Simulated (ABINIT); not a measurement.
# Excitons of Cu2O (Cuprite) on ever denser meshes

Wanted: excitons and ε₂ of Cu2O (Cuprite), with cost.

Main program and level: ABINIT 10.8.3; LDA and many-body steps on it, plane waves.

The database entry behind the starting cell differs from later determinations by our own check (0.1 to 0.3 % short, probably kX units), so it need not match the best structure at ambient conditions.

### 1. Starting point

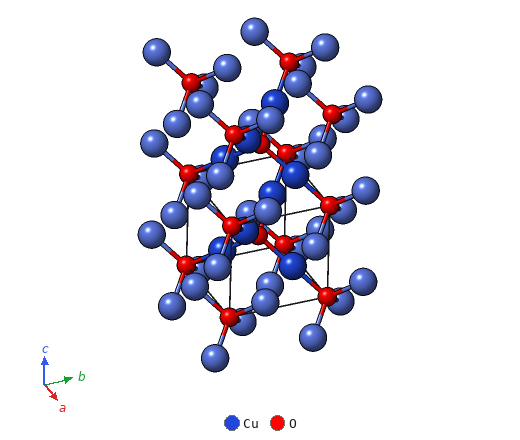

The starting structure, seen slightly off an axis (copper blue, oxygen red). 1×1×2 cells are drawn. Some periodic images of atoms are drawn too.

The cell and positions come from the Crystallography Open Database and are kept as given unless a step says otherwise.

### 2. Empty states on the mesh, 4×4×4 mesh, 147 bands

This step: ABINIT 10.8.3; DFT, LDA, plane waves, norm-conserving pseudopotentials.

The sums over transitions need many empty states on a uniform mesh; this step solves for them.

Contents of run.abi:

```
acell 3*1.0 Angstrom
rprim 
  4.260000000000 0.000000000000 0.000000000000
  0.000000000000 4.260000000000 0.000000000000
  0.000000000000 0.000000000000 4.260000000000
ntypat 2
znucl 29 8
natom 6
typat 1 1 1 1 2 2
xred 
  0.250000000000 0.250000000000 0.250000000000
  0.250000000000 0.750000000000 0.750000000000
  0.750000000000 0.750000000000 0.250000000000
  0.750000000000 0.250000000000 0.750000000000
  0.000000000000 0.000000000000 0.000000000000
  0.500000000000 0.500000000000 0.500000000000
pp_dirpath "pseudos"
pseudos "Cu.upf, O.upf"
ecut 38
ngkpt 4 4 4
nshiftk 1
shiftk 0 0 0
kptopt 1
chksymbreak 0
iscf -2
irdden 1
istwfk *1
nband 147
nbdbuf 12
tolwfr 1e-09
nstep 60
prtvol 0
indata_prefix "in"
outdata_prefix "out"
tmpdata_prefix "tmp"
```

Run with:

```sh
$ OMP_NUM_THREADS=1 mpirun -n 4 abinit run.abi > log
```

Numbers of over 12 decimals in the logs are rounded to 6 here.

The log of the run:

```text
.Version 10.8.3 of ABINIT. v10.8.2 released Aug 2026.

 Symmetries : space group Pn -3 m (#224); Bravais cP (primitive cubic)
[... echo of the input left out ...]
== DATASET  1 ==================================================================
-   mpi_nproc: 4, omp_nthreads: 1 (-1 if OMP is not activated)

--- !DatasetInfo
iteration_state: {dtset: 1, }
dimensions: {natom: 6, nkpt: 10, mband: 147, nsppol: 1, nspinor: 1, nspden: 1, mpw: 5904, }
cutoff_energies: {ecut:  38.0, pawecutdg:  -1.0, }
[...]
2.29238    2.32053    2.32053    2.32053    2.40815    2.40815    2.40815    2.50474
   2.50474    2.53461    2.53461    2.53461    2.58926    2.58940    2.59434    2.60146
   2.60167    2.60179    2.63073
 prteigrs : prtvol=0 or 1, do not print more k-points.

== END DATASET(S) ==============================================================
================================================================================

 -outvars: echo values of variables after computation  --------
            nband         147
             nkpt          10
          spgroup         224
 [... the other variables as echoed above ...]

 Calculation completed.
```

The job ended after 68 s (4 MPI ranks of Arm Neoverse V2, shared host; peak memory 0.45 GiB).

Numbers from this step:

| Item | Value |
| --- | --- |
| gap | 0.5080 eV |
| k of the valence top | 0, 0, 0 |
| k of the conduction bottom | 0, 0, 0 |
| least direct gap | 0.5080 eV |
| k points computed | 10 |
| lowest point of the top converged band, above the valence top | 56.9654 eV |

On this mesh the gap is 0.508 eV.

The density comes from a self-consistent run that is not shown.

### 3. Screening, 4×4×4 mesh, 135 bands, screening to 130.6 eV

The RPA dielectric matrix is built and inverted for each q.

This step: RPA screening on LDA, plane waves, norm-conserving pseudopotentials.

run.abi: that of step 2 with these lines changed.

```diff
@@ -24,10 +24,11 @@
 chksymbreak 0
-iscf -2
-irdden 1
 istwfk *1
-nband 147
-nbdbuf 12
-tolwfr 1e-09
-nstep 60
-prtvol 0
+occopt 1
+irdwfk 1
+optdriver 3
+nband 135
+ecuteps 4.8
+inclvkb 2
+awtr 1
+symchi 1
 indata_prefix "in"
```

The log of the run:

```text
.Version 10.8.3 of ABINIT. v10.8.2 released Aug 2026.

 Symmetries : space group Pn -3 m (#224); Bravais cP (primitive cubic)
[... echo of the input left out ...]
== DATASET  1 ==================================================================
-   mpi_nproc: 4, omp_nthreads: 1 (-1 if OMP is not activated)

--- !DatasetInfo
iteration_state: {dtset: 1, }
dimensions: {natom: 6, nkpt: 10, mband: 135, nsppol: 1, nspinor: 1, nspden: 1, mpw: 5904, }
cutoff_energies: {ecut:  38.0, pawecutdg:  -1.0, }
[...]
--------------------------------------------------------------------------------
[... chi0 elements left out ...]
 For q-point:  0.000010 0.000020 0.000030
  dielectric constant =  11.4024
  dielectric constant without local fields =  12.0547

  Average fulfillment of the sum rule on Im[epsilon] for q-point    1 :     30.08  [%]
[... wings left out ...]
  q-point number  2        q = ( 0.250000, 0.000000, 0.000000) [r.l.u.]
--------------------------------------------------------------------------------
[... chi0 elements left out ...]
  Average fulfillment of the sum rule on Im[epsilon] for q-point    2 :     37.60  [%]

 [... 8 further q-points ...]
```

It took 2.7 min on 4 MPI ranks; peak memory 1.8 GiB.

Numbers from this step:

- ε∞ with local fields, on this mesh, along the program's q direction: 11.40
- the same without local fields: 12.05
- plasma frequency: 39.62 eV
- plane waves in the screening matrix: 251

Local fields lower ε∞ by 5 %.

### 4. Self-energy, 4×4×4 mesh, 135 bands, screening to 130.6 eV

The self-energy is evaluated for the states that the input lists, and the levels follow from it, in one-shot runs by the linearised quasiparticle equation.

This step: G0W0 on LDA, plane waves, norm-conserving pseudopotentials.

run.abi: that of step 3 with these lines changed.

```diff
@@ -27,8 +27,15 @@
 irdwfk 1
-optdriver 3
+optdriver 4
 nband 135
+gwcalctyp 0
+ecutsigx 38
+symsigma 1
+nkptgw 1
+kptgw 
+  0.0000000000 0.0000000000 0.0000000000
+bdgw 
+  42 47
 ecuteps 4.8
-inclvkb 2
-awtr 1
-symchi 1
+irdscr 1
+ppmodel 1
 indata_prefix "in"
```

The log of the run:

```text
.Version 10.8.3 of ABINIT. v10.8.2 released Aug 2026.

 Symmetries : space group Pn -3 m (#224); Bravais cP (primitive cubic)
[... echo of the input left out ...]
== DATASET  1 ==================================================================
-   mpi_nproc: 4, omp_nthreads: 1 (-1 if OMP is not activated)

--- !DatasetInfo
iteration_state: {dtset: 1, }
dimensions: {natom: 6, nkpt: 10, mband: 135, nsppol: 1, nspinor: 1, nspden: 1, mpw: 5904, }
cutoff_energies: {ecut:  38.0, pawecutdg:  -1.0, }
[...]
45   6.232 -27.936 -25.506  -1.142   0.755  -0.324 -26.963   0.973   7.206
       46   6.919 -10.402  -6.506  -3.388   0.821  -0.218  -9.985   0.417   7.336
       47   6.919 -10.402  -6.506  -3.388   0.821  -0.218  -9.985   0.417   7.336

== END DATASET(S) ==============================================================
================================================================================

 -outvars: echo values of variables after computation  --------
           etotal      0.0000000000E+00
            nband         135
             nkpt          10
          spgroup         224
 [... the other variables as echoed above ...]

 Calculation completed.
```

Elapsed: 8.7 s, on 4 MPI ranks; peak memory 1.6 GiB.

Numbers from this step:

| Item | Value |
| --- | --- |
| G0W0 gap on the points computed | 1.361 eV |
| starting gap on the mesh | 0.5080 eV |
| k of the valence top | 0, 0, 0 |
| k of the conduction bottom | 0, 0, 0 |
| least direct G0W0 gap on the computed points | 1.361 eV |

The gap on the mesh goes from 0.51 eV to 1.36 eV, a correction of +0.85 eV.

The gap opens by 0.853 eV; the next steps shift the empty bands rigidly by 0.853 eV.

### 5. Excitons

Optical absorption needs the electron-hole interaction, solved here in a basis of vertical transitions on the mesh.

This step: Bethe-Salpeter equation on LDA with a scissors shift, plane waves, norm-conserving pseudopotentials.

run.abi: that of step 4 with these lines changed.

```diff
@@ -27,15 +27,17 @@
 irdwfk 1
-optdriver 4
-nband 135
-gwcalctyp 0
-ecutsigx 38
-symsigma 1
-nkptgw 1
-kptgw 
-  0.0000000000 0.0000000000 0.0000000000
-bdgw 
-  42 47
-ecuteps 4.8
+optdriver 99
+bs_calctype 1
+mbpt_sciss 0.853 eV
+bs_loband 31
+nband 47
+bs_exchange_term 1
+bs_coulomb_term 11
+bs_coupling 0
+bs_algorithm 1
+bs_freq_mesh 0 4 0.05 eV
+zcut 0.1 eV
+ecuteps 3
+ecutwfn 19
+inclvkb 2
 irdscr 1
-ppmodel 1
 indata_prefix "in"
```

The log of the run:

```text
.Version 10.8.3 of ABINIT. v10.8.2 released Aug 2026.

 Symmetries : space group Pn -3 m (#224); Bravais cP (primitive cubic)
[... echo of the input left out ...]
== DATASET  1 ==================================================================
-   mpi_nproc: 4, omp_nthreads: 1 (-1 if OMP is not activated)

--- !DatasetInfo
iteration_state: {dtset: 1, }
dimensions: {natom: 6, nkpt: 10, mband: 47, nsppol: 1, nspinor: 1, nspden: 1, mpw: 2103, }
cutoff_energies: {ecut:  19.0, pawecutdg:  -1.0, }
electrons: {nelect:   8.80000000E+01, charge:   0.00000000E+00, occopt:   1.00000000E+00, tsmear:   1.00000000E-02, }

 Exciton: Calculation of dielectric properties by solving the Bethe-Salpeter equation
 in frequency domain and reciprocal space on a transitions basis set.
 Based on a program developed by L. Reining, V. Olevano, F. Sottile,
 S. Albrecht, and G. Onida. Incorporated in ABINIT by M. Giantomassi.

.Using double precision arithmetic ; gwpc =  8

[... cell and pseudopotentials left out ...]
--------------------------------------------------------------------------------

 ==== K-mesh for the wavefunctions ====
 Number of points in the irreducible wedge :    10
[... list of points left out ...]
 Together with 48 symmetry operations and time-reversal symmetry
 yields    64 points in the full Brillouin Zone.

 ==== Q-mesh for the screening function ====
 Number of points in the irreducible wedge :    10
[... list of points left out ...]
 Together with 48 symmetry operations and time-reversal symmetry
 yields    64 points in the full Brillouin Zone.

 vcoul_init : cutoff-mode = AUXILIARY_FUNCTION
 q-points for optical limit:   1
     1)      0.000010    0.000020    0.000030
 setmesh: FFT mesh size selected  =    24x   24x   24
          total number of points  =        13824

 ==== Fundamental parameters for the solution of the Bethe-Salpeter equation: ====
 Algorithm: Direct diagonalization.
 Dimension of the v, W matrices,  npweps  = 123
 Cutoff for the wavefunctions,    npwwfn  = 2103
 Number of k-points in the IBZ,   nkibz   = 10
 Highest empty band included,     nband   = 47
 === Spin UP ===
 Number of resonant transitions          2688
 Lowest occupied state                   31
 Highest occupied state                  44
 Lowest unoccupied state                 45
 Highest unoccupied state                47
 Minimum frequency [eV]           Emin    =   0.00
 Maximum frequency [eV]           Emax    =   4.00
 Frequency step [eV]              dE      =   0.05
 Lorentzian broadening [eV]       eta     =   0.10
 RPA L0 with KS energies and KS wavefunctions
 Scissors operator energy [eV] =          0.85
 Local fields effects (v term) included
 Excitonic effects (W term) included
 Full W_GG' included
 W is read from an external SCR file
 Resonant-only calculation (Hermitian case)

 Calculating epsilon_Macro(q-->0,w), along the following directions:
 q = (  1.281234  0.000000  0.000000) [r.l.u.]
 q = (  0.000000  1.281234  0.000000) [r.l.u.]
 q = (  0.000000  0.000000  1.281234) [r.l.u.]
 q = (  1.281234  0.000000  0.000000) [r.l.u.]
 q = (  0.000000  1.281234  0.000000) [r.l.u.]
 q = (  0.000000  0.000000  1.281234) [r.l.u.]
 Number of electrons calculated from density =   87.2543; Expected =   88.0000
 average of density, n =  0.167248
 r_s =    1.1259
 omega_plasma =   39.4490 [eV]

. Writing resonant excitonic Hamiltonian on file out_BSR; file size=   0.05 [Gb].
 Direct diagonalization of the resonant excitonic Hamiltonian, Matrix size= 2688
. Using LAPACK sequential version.
 Excitonic eigenvalues in eV up to n=   32
   1.16647   1.16651   1.16653   1.83811   1.83813   1.83814   1.83954   1.83969
   1.83989   1.84035   1.84039   1.84048   1.84080   1.84087   1.84088   1.84218
   1.84223   1.84224   1.86008   1.86008   1.86008   2.38193   2.38199   2.38230
   2.38362   2.38390   2.38393   2.38924   2.38927   2.39003   2.39154   2.39175

 First excitonic eigenvalue=    1.17 [eV]
 Last  excitonic eigenvalue=    7.07 [eV]

 GW  direct gap       1.36  0.00 [eV]
 EXC direct gap       1.17  0.00 [eV]
 EXC binding energy   0.19  0.00 [eV]

 Excitonic eigenvalues up to the GW energy gap [eV]
  1 (  1.17  0.00)
  2 (  1.17  0.00)
  3 (  1.17  0.00)

 Macroscopic dielectric function:
 omega [eV] <KS_RPA_nlf>  <GW_RPA_nlf>  <BSE>
   0.0000   9.3930   0.0000   6.9867   0.0000   7.8514   0.0000
   0.0500   9.3995   0.0268   6.9884   0.0069   7.8540   0.0105
   0.1000   9.4192   0.0540   6.9936   0.0139   7.8618   0.0211
   0.1500   9.4524   0.0821   7.0022   0.0210   7.8749   0.0318
   0.2000   9.4996   0.1117   7.0144   0.0281   7.8934   0.0428
   0.2500   9.5616   0.1433   7.0301   0.0354   7.9174   0.0540
   0.3000   9.6395   0.1776   7.0496   0.0429   7.9470   0.0656
   0.3500   9.7349   0.2156   7.0728   0.0506   7.9824   0.0777
   0.4000   9.8495   0.2583   7.0999   0.0586   8.0240   0.0904
   0.4500   9.9858   0.3072   7.1310   0.0670   8.0720   0.1037

 Writing KS-RPA macroscopic dielectric function without local fields to file: out_RPA_NLF_MDF
 Writing GW-RPA macroscopic dielectric function without local fields to file: out_GW_NLF_MDF
 Writing EXC Macroscopic dielectric function to file: out_EXC_MDF

== END DATASET(S) ==============================================================
================================================================================

 -outvars: echo values of variables after computation  --------
           etotal      0.0000000000E+00
            nband          47
             nkpt          10
          spgroup         224
 [... the other variables as echoed above ...]

 Calculation completed.
```

Run time: 3.6 min. Hardware: 4 MPI ranks; peak memory 0.64 GiB; 14 min of CPU time.

Numbers from this step:

```yaml
direct_gap_of_the_transition_levels: 1.361 eV
transitions_in_the_window: 2688
first_strong_exciton_over_a_fiftieth_of_the_strongest_listed: 1.838 eV
lowest_state: 1.166 eV
binding_of_the_lowest_state_below_the_direct_gap: 0.1945 eV
coulomb_term_of_one_mesh_cell: 0.2105 eV
```

The binding is 0.92 times the screened Coulomb term of one mesh cell (0.21 eV), so it is not shown settled.

The lowest state lies at 1.166 eV, 0.195 eV under the direct gap.

Lines within 3 meV are set at the lowest of them; lines within 3 meV are set at the lowest of them. Exciton lines, with heights relative to the strongest:

| position (eV) | lines merged | oscillator strength, relative |
| --- | --- | --- |
| 1.167 | 3 | 0.0 |
| 1.838 | 13 | 100 |

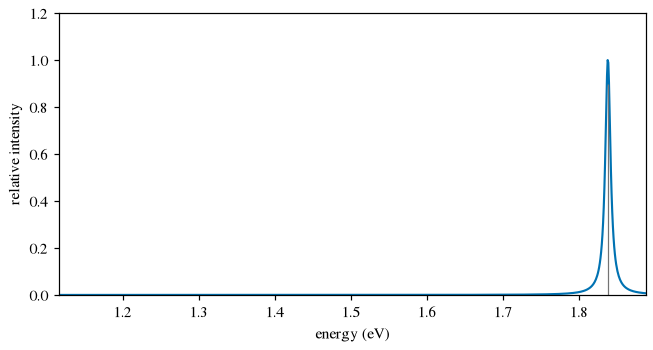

The exciton spectrum, broadened with Lorentzians of width 0.0084 eV; bars mark the lines.

The ε₂ has structure finer than the step of the table below, so its rows give means over 0.25 eV, whole bins alone (the curve runs from 0 to 3.95 eV). Peaks (eV: height): BSE 1.850: 20.9, 2.900: 18.1, 3.300: 18.3; no electron-hole interaction 2.050: 17.8, 3.150: 13.4, 3.600: 17.5; Kohn-Sham, no shift 1.200: 17.7, 2.300: 13.3, 2.750: 17.5, 3.700: 15.5.

Mean over the three Cartesian directions of q; broadening 0.1 eV; transition window only. Limits: finite bands, cutoff and mesh; d shell near the gap, gap tends to lie low; exciton not shown settled in the k mesh. ε₂ against photon energy; means over each step:

| photon energy (eV) | BSE | no electron-hole interaction | Kohn-Sham, no shift |
| --- | --- | --- | --- |
| 0.25 | 0.0545 | 0.0356 | 0.147 |
| 0.50 | 0.119 | 0.0763 | 0.378 |
| 0.75 | 0.210 | 0.129 | 0.993 |
| 1.00 | 0.368 | 0.210 | 5.00 |
| 1.25 | 0.728 | 0.356 | 11.7 |
| 1.50 | 2.11 | 0.715 | 2.42 |
| 1.75 | 12.4 | 2.30 | 1.37 |
| 2.00 | 7.99 | 11.9 | 2.51 |
| 2.25 | 2.04 | 4.86 | 9.70 |
| 2.50 | 2.21 | 1.51 | 8.96 |
| 2.75 | 7.95 | 1.72 | 16.1 |
| 3.00 | 13.0 | 6.39 | 9.14 |
| 3.25 | 16.0 | 9.30 | 6.86 |
| 3.50 | 11.3 | 13.9 | 10.5 |
| 3.75 | 6.05 | 13.1 | 13.7 |

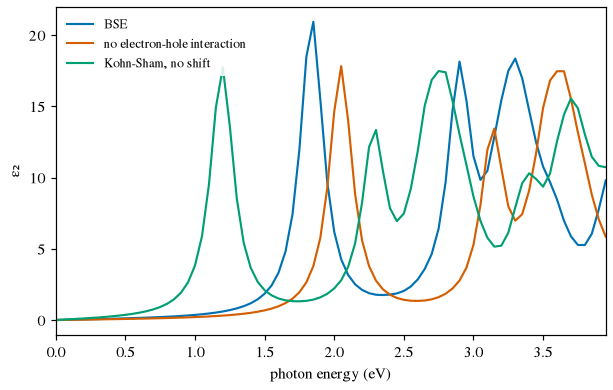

ε₂ against photon energy.

(Part 1 of 3 ends here.)

[Paths, hosts, dates, memory and timing lines, banners, echoed tables and standing remarks are left out of the program output.]

[Logs are printed without paths, hosts, clocks, repeated set-up lines and the standing remarks that a program may print on its own settings, such as how far it seeks lower states.]

[Runs of the session that timed out or met a known fault of the program may be left out.]

[Hosts, paths, dates, database ids (printed as entryN), source tags and the programs' standing remarks are cut or masked in the printed files.]

[G0W0 gaps are taken among the corrected bands and points alone; a level outside them can change the order at an edge.]

[Where the unnamed code stands beside ABINIT at settings called matched, ABINIT's density can come from a denser mesh and the files from another edition; pairs whose starting gaps differed by over 0.03 eV were left out, so agreement reads better than it is.]
